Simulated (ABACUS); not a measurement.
# Band-structure run of CuI (part 1 of 2)

The run: band-structure run of CuI (P6₃mc, 4 atoms in the cell). Method and program: Kohn-Sham DFT of a periodic cell, PBEsol, PseudoDojo NC SR 0.4.1 PBE standard, no spin polarisation (ABACUS 3.10.1).

The structure derives from an entry of the Crystallography Open Database. It belongs to a series of runs on one base structure; here: bands on the converged density.

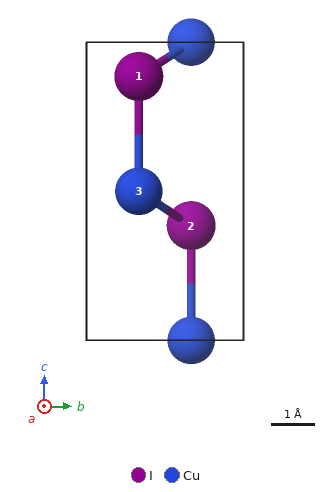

Figure 1. The structure (ball-and-stick view of the cell of the calculation, along the a axis; atoms are numbered from 1 in the order of the input). An atom can appear more than once, as a periodic image.

### The input
```
INPUT_PARAMETERS
suffix              CuI
calculation         nscf
basis_type          pw
pseudo_dir          ./
symmetry            -1
dft_functional      pbesol
ecutwfc             92.0
pseudo_rcut         7
nspin               1
nbands              38
ks_solver           dav
smearing_method     fd
smearing_sigma      0.00367493
scf_thr             1e-08
scf_nmax            100
mixing_type         broyden
mixing_beta         0.7
init_chg            file
pw_diag_thr         1e-07
out_band            1
kpar                4
```

### File STRU
```
ATOMIC_SPECIES
I 126.9045 I.upf
Cu 63.5460 Cu.upf

LATTICE_CONSTANT
1.8897261246

LATTICE_VECTORS
4.3100000000 0.0000000000 0.0000000000
-2.1550000000 3.7325694903 0.0000000000
0.0000000000 0.0000000000 7.0900000000

ATOMIC_POSITIONS
Direct

I
0.0
2
0.6666666667 0.3333333333 0.8850000000 1 1 1
0.3333333333 0.6666666667 0.3850000000 1 1 1

Cu
0.0
2
0.6666666667 0.3333333333 0.5000000000 1 1 1
0.3333333333 0.6666666667 0.0000000000 1 1 1
```

### File KPT
```
K_POINTS
12
Line
0.00000000 0.00000000 0.00000000 10 // G
0.50000000 0.00000000 0.00000000 10 // M
0.33333333 0.33333333 0.00000000 10 // K
0.00000000 0.00000000 0.00000000 10 // G
0.00000000 0.00000000 0.50000000 10 // A
0.50000000 0.00000000 0.50000000 10 // L
0.33333333 0.33333333 0.50000000 10 // H
0.00000000 0.00000000 0.50000000 1 // A
0.50000000 0.00000000 0.50000000 10 // L
0.50000000 0.00000000 0.00000000 1 // M
0.33333333 0.33333333 0.00000000 10 // K
0.33333333 0.33333333 0.50000000 1 // H
```

Launch command:
```bash
OMP_NUM_THREADS=1 mpirun -np 4 abacus > log
```

### Log
```
ABACUS v3.10.1

               Atomic-orbital Based Ab-initio Computation at UStc

 ------------------------------------------------------------------------------------

 READING GENERAL INFORMATION
                           global_out_dir = OUT.CuI/
                           global_in_card = INPUT
                               pseudo_dir = ./
                              orbital_dir =
                                    DSIZE = 4
                                    GSIZE = 1

 READING UNITCELL INFORMATION
                                    ntype = 2
                  lattice constant (Bohr) = 1.88973
              lattice constant (Angstrom) = 1

 READING ATOM TYPE 1
                               atom label = I
                      L=0, number of zeta = 1
                      L=1, number of zeta = 1
                      L=2, number of zeta = 1
             number of atom for this type = 2

 READING ATOM TYPE 2
                               atom label = Cu
                      L=0, number of zeta = 1
                      L=1, number of zeta = 1
                      L=2, number of zeta = 1
             number of atom for this type = 2

                        TOTAL ATOM NUMBER = 4
DIRECT COORDINATES
    atom                   x                   y                   z     mag                  vx                  vy                  vz
taud_I1            0.6666666667        0.3333333333        0.8850000000  0.0000        0.0000000000        0.0000000000        0.0000000000
taud_I2            0.3333333333        0.6666666667        0.3850000000  0.0000        0.0000000000        0.0000000000        0.0000000000
taud_Cu1            0.6666666667        0.3333333333        0.5000000000  0.0000        0.0000000000        0.0000000000        0.0000000000
taud_Cu2            0.3333333333        0.6666666667        0.0000000000  0.0000        0.0000000000        0.0000000000        0.0000000000

                          Volume (Bohr^3) = 769.712
                             Volume (A^3) = 114.059

 Lattice vectors: (Cartesian coordinate: in unit of a_0)
                +4.31                  +0                  +0
               -2.155            +3.73257                  +0
                   +0                  +0               +7.09
 Reciprocal vectors: (Cartesian coordinate: in unit of 2 pi/a_0)
            +0.232019           +0.133956                  -0
                   -0           +0.267912                  -0
                   +0                  -0           +0.141044
 The esolver type has been set to : ksdft_pw

                PAO radial cut off (Bohr) = 7

 Read in pseudopotential file is I.upf
                     pseudopotential type = NC
          exchange-correlation functional = PBE
                 nonlocal core correction = 1
                        valence electrons = 7
                                     lmax = 2
                           number of zeta = 2
                     number of projectors = 6
                           L of projector = 0
                           L of projector = 0
                           L of projector = 1
                           L of projector = 1
                           L of projector = 2
                           L of projector = 2
 XC functional updated to : pbesol
          exchange-correlation functional = PBESOL
                PAO radial cut off (Bohr) = 7

 Read in pseudopotential file is Cu.upf
                     pseudopotential type = NC
          exchange-correlation functional = PBE
                 nonlocal core correction = 1
                        valence electrons = 19
                                     lmax = 2
                           number of zeta = 4
                     number of projectors = 6
                           L of projector = 0
                           L of projector = 0
                           L of projector = 1
                           L of projector = 1
                           L of projector = 2
                           L of projector = 2
 XC functional updated to : pbesol
          exchange-correlation functional = PBESOL
     initial pseudo atomic orbital number = 28

 SETUP THE ELECTRONS NUMBER
             electron number of element I = 7
       total electron number of element I = 14
            electron number of element Cu = 19
      total electron number of element Cu = 38
            AUTOSET number of electrons:  = 52
                           occupied bands = 26
                                   NBANDS = 38
                                   NLOCAL = 36

%%%%%%%%%%%%%%%%%%%%%%%%%%%%%%%%%%%%%%%%%%%%%%%%%%%%%%%%%%%%%%%%%%%%%%%%%%%%%%%%%%%%%%%%%%%%%%%%%%%%%%%%%%
 Warning: the number of valence electrons in pseudopotential > 11 for Cu: [Ar] 3d10 4s1
 Pseudopotentials with additional electrons can yield (more) accurate outcomes, but may be less efficient.
 If you're confident that your chosen pseudopotential is appropriate, you can safely ignore this warning.
%%%%%%%%%%%%%%%%%%%%%%%%%%%%%%%%%%%%%%%%%%%%%%%%%%%%%%%%%%%%%%%%%%%%%%%%%%%%%%%%%%%%%%%%%%%%%%%%%%%%%%%%%%

 SETUP THE PLANE WAVE BASIS
 energy cutoff for charge/potential (unit:Ry) = 368
            fft grid for charge/potential = [ 50, 50, 81 ]
                        fft grid division = [ 1, 1, 1 ]
        big fft grid for charge/potential = [ 50, 50, 81 ]
                                     nbxx = 202500
                                     nrxx = 202500

 SETUP PLANE WAVES FOR CHARGE/POTENTIAL
                    number of plane waves = 91719
                         number of sticks = 1675

 PARALLEL PW FOR CHARGE/POTENTIAL
     PROC   COLUMNS(POT)             PW
        1           1675          91719
 --------------- sum -------------------
        1           1675          91719
                            number of |g| = 4003
                                  max |g| = 33.284
                                  min |g| = 0

----------- Double Check Mixing Parameters Begin ------------
mixing_type: broyden
mixing_beta: 0.7
mixing_gg0: 1
mixing_gg0_min: 0.1
mixing_ndim: 8
----------- Double Check Mixing Parameters End ------------

 SETUP K-POINTS
                                    nspin = 1
                                   nkstot = 93
K-POINTS DIRECT COORDINATES
 KPOINTS    DIRECT_X    DIRECT_Y    DIRECT_Z  WEIGHT
       1  0.00000000  0.00000000  0.00000000  1.0000
       2  0.05000000  0.00000000  0.00000000  1.0000
       3  0.10000000  0.00000000  0.00000000  1.0000
       4  0.15000000  0.00000000  0.00000000  1.0000
       5  0.20000000  0.00000000  0.00000000  1.0000
       6  0.25000000  0.00000000  0.00000000  1.0000
       7  0.30000000  0.00000000  0.00000000  1.0000
       8  0.35000000  0.00000000  0.00000000  1.0000
       9  0.40000000  0.00000000  0.00000000  1.0000
      10  0.45000000  0.00000000  0.00000000  1.0000
      11  0.50000000  0.00000000  0.00000000  1.0000
      12  0.48333333  0.03333333  0.00000000  1.0000
      13  0.46666667  0.06666667  0.00000000  1.0000
      14  0.45000000  0.10000000  0.00000000  1.0000
      15  0.43333333  0.13333333  0.00000000  1.0000
      16  0.41666666  0.16666666  0.00000000  1.0000
      17  0.40000000  0.20000000  0.00000000  1.0000
      18  0.38333333  0.23333333  0.00000000  1.0000
      19  0.36666666  0.26666666  0.00000000  1.0000
      20  0.35000000  0.30000000  0.00000000  1.0000
      21  0.33333333  0.33333333  0.00000000  1.0000
      22  0.30000000  0.30000000  0.00000000  1.0000
      23  0.26666666  0.26666666  0.00000000  1.0000
      24  0.23333333  0.23333333  0.00000000  1.0000
      25  0.20000000  0.20000000  0.00000000  1.0000
      26  0.16666666  0.16666666  0.00000000  1.0000
      27  0.13333333  0.13333333  0.00000000  1.0000
      28  0.10000000  0.10000000  0.00000000  1.0000
      29  0.06666667  0.06666667  0.00000000  1.0000
      30  0.03333333  0.03333333  0.00000000  1.0000
[... 63 further k points ...]

           k-point number in this process = 24
       minimum distributed K point number = 23

[... K-POINTS CARTESIAN COORDINATES: 24 rows ...]

[... K-POINTS DIRECT COORDINATES: 24 rows ...]

 SETUP PLANE WAVES FOR WAVE FUNCTIONS
     energy cutoff for wavefunc (unit:Ry) = 92
              fft grid for wave functions = [ 50, 50, 81 ]
                    number of plane waves = 13345
                         number of sticks = 463

 PARALLEL PW FOR WAVE FUNCTIONS
     PROC   COLUMNS(POT)             PW
        1            463          13345
 --------------- sum -------------------
        1            463          13345

 SETUP NONLOCAL PSEUDOPOTENTIALS IN PLANE WAVE BASIS
 I non-local projectors:
 projector 1 L=0
 projector 2 L=0
 projector 3 L=1
 projector 4 L=1
 projector 5 L=2
 projector 6 L=2
 Cu non-local projectors:
 projector 1 L=0
 projector 2 L=0
 projector 3 L=1
 projector 4 L=1
 projector 5 L=2
 projector 6 L=2
      TOTAL NUMBER OF NONLOCAL PROJECTORS = 72

 Init Non-Local PseudoPotential table :
 Init Non-Local-Pseudopotential done.

                                     npwx = 11513

 Make real space PAO into reciprocal space.
       max mesh points in Pseudopotential = 701
     dq(describe PAO in reciprocal space) = 0.01
                                    max q = 1155

 number of pseudo atomic orbitals for I is 2
WARNING: norm of atomic wavefunction # 1 of atomic type I is 0.999992, renormalized
WARNING: norm of atomic wavefunction # 2 of atomic type I is 0.99941, renormalized

 number of pseudo atomic orbitals for Cu is 4
WARNING: norm of atomic wavefunction # 3 of atomic type Cu is 0.99994, renormalized
WARNING: norm of atomic wavefunction # 4 of atomic type Cu is 0.995767, renormalized

 -------------------------------------------
 NONSELF-CONSISTENT
 -------------------------------------------
                                 init_chg = file
 try to read charge from file
 Read in the charge density: OUT.CuI//CuI-CHARGE-DENSITY.restart

 PW ALGORITHM --------------- ION=   1  ELEC=   1--------------------------------

 k(1/93) Iter steps (avg)=18 threshold=1e-07
 k(2/93) Iter steps (avg)=19 threshold=1e-07
 k(3/93) Iter steps (avg)=19 threshold=1e-07
 k(4/93) Iter steps (avg)=20 threshold=1e-07
 k(5/93) Iter steps (avg)=17 threshold=1e-07
 k(6/93) Iter steps (avg)=17 threshold=1e-07
 k(7/93) Iter steps (avg)=16 threshold=1e-07
 k(8/93) Iter steps (avg)=13 threshold=1e-07
 k(9/93) Iter steps (avg)=14 threshold=1e-07
 k(10/93) Iter steps (avg)=16 threshold=1e-07
 k(11/93) Iter steps (avg)=22 threshold=1e-07
 k(12/93) Iter steps (avg)=23 threshold=1e-07
 k(13/93) Iter steps (avg)=24 threshold=1e-07
 k(14/93) Iter steps (avg)=20 threshold=1e-07
 k(15/93) Iter steps (avg)=20 threshold=1e-07
 k(16/93) Iter steps (avg)=19 threshold=1e-07
 k(17/93) Iter steps (avg)=17 threshold=1e-07
 k(18/93) Iter steps (avg)=17 threshold=1e-07
 k(19/93) Iter steps (avg)=15 threshold=1e-07
 k(20/93) Iter steps (avg)=17 threshold=1e-07
 k(21/93) Iter steps (avg)=17 threshold=1e-07
 k(22/93) Iter steps (avg)=17 threshold=1e-07
 k(23/93) Iter steps (avg)=18 threshold=1e-07
 k(24/93) Iter steps (avg)=22 threshold=1e-07
[... levels at 24 k points of this process ...]

 Density error is 0.00000000000
                          Error Threshold = 1.00000000000e-07
----------------------------------------------------------
     Energy           Rydberg                 eV
```

The ABACUS run behind this: 4 atoms in its input, one SCF iteration, on 4 MPI ranks of Intel Xeon 6975P-C (Granite Rapids).
